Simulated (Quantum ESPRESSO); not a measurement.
# How the atoms sit in TlS

TlS, tetragonal, space group I4/mcm (No. 140), a = 7.943 Å and c = 6.951 Å. Cell and atoms were relaxed with PBE in Quantum ESPRESSO.

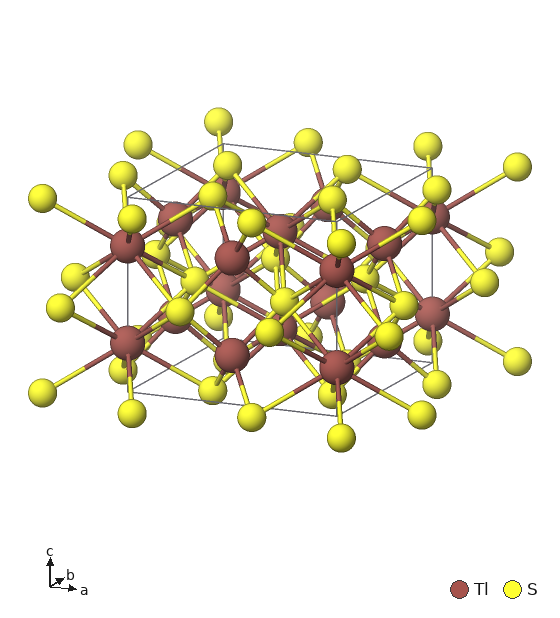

Thin lines mark the conventional cell. Atoms beyond the cell are drawn where they complete the neighbours of those inside.

Of the 8 Tl atoms in the cell, 4 have four S neighbours, 2.59 Å away. The other 4 have eight S neighbours, 3.42 Å away, at the corners of a square antiprism. Each S is bound to six Tl. Taken together, the bonds run through the whole crystal in three dimensions.

With 8 formula units in a cell of 438.5 Å³ the density is 7.16 g/cm³.

Run time: 15 min on 4 MPI ranks of Arm Neoverse V2, shared host (Quantum ESPRESSO's pw.x, cell relaxation, PBE, TlS, 8 atoms, k-mesh 6×6×6, cutoff 612.3 eV).

[This study's Quantum ESPRESSO runs used version 7.5.]
